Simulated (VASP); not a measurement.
# Band structure of ZrPbO₃

ZrPbO₃ in the cubic space group Pm3̄m, a = 4.209 Å. The bands below were calculated in VASP with the LDA functional (6 × 6 × 6 k-points). Zero is the top of the valence band.

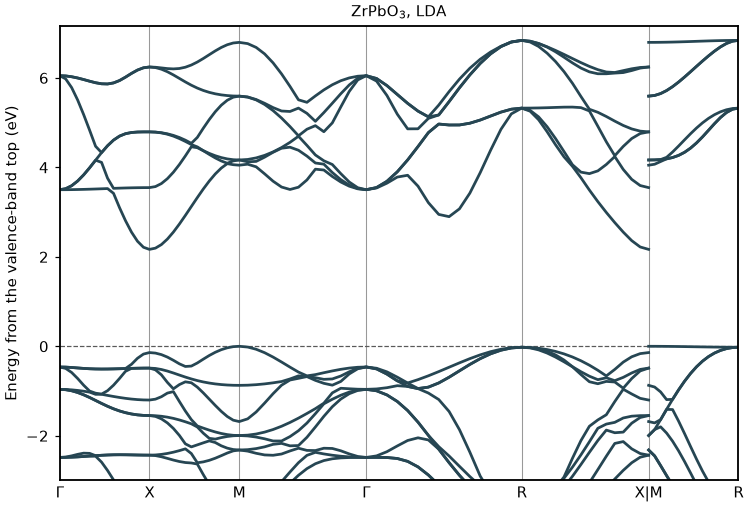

On the lines shown, the highest filled state is at M, the lowest empty one at X. The gap between them is 2.17 eV and indirect; the smallest vertical gap is 2.31 eV, at X. LDA as a rule gives too small a gap, so the measured one is probably larger. Spin–orbit coupling is left out; with Pb in the crystal it would split and shift some of these bands, gaps included.

| point | highest filled (eV) | lowest empty (eV) | difference (eV) |
| --- | --- | --- | --- |
| Γ | −0.46 | 3.50 | 3.96 |
| X | −0.14 | 2.17 | 2.31 |
| M | 0.00 | 4.05 | 4.05 |
| R | −0.02 | 5.33 | 5.35 |

Run time: 1.7 min on 4 MPI ranks of AMD EPYC 7R43 (Zen 3), shared host (VASP, SCF and bands, LDA, ZrPbO3, 5 atoms, k-mesh 6×6×6, cutoff 520 eV).
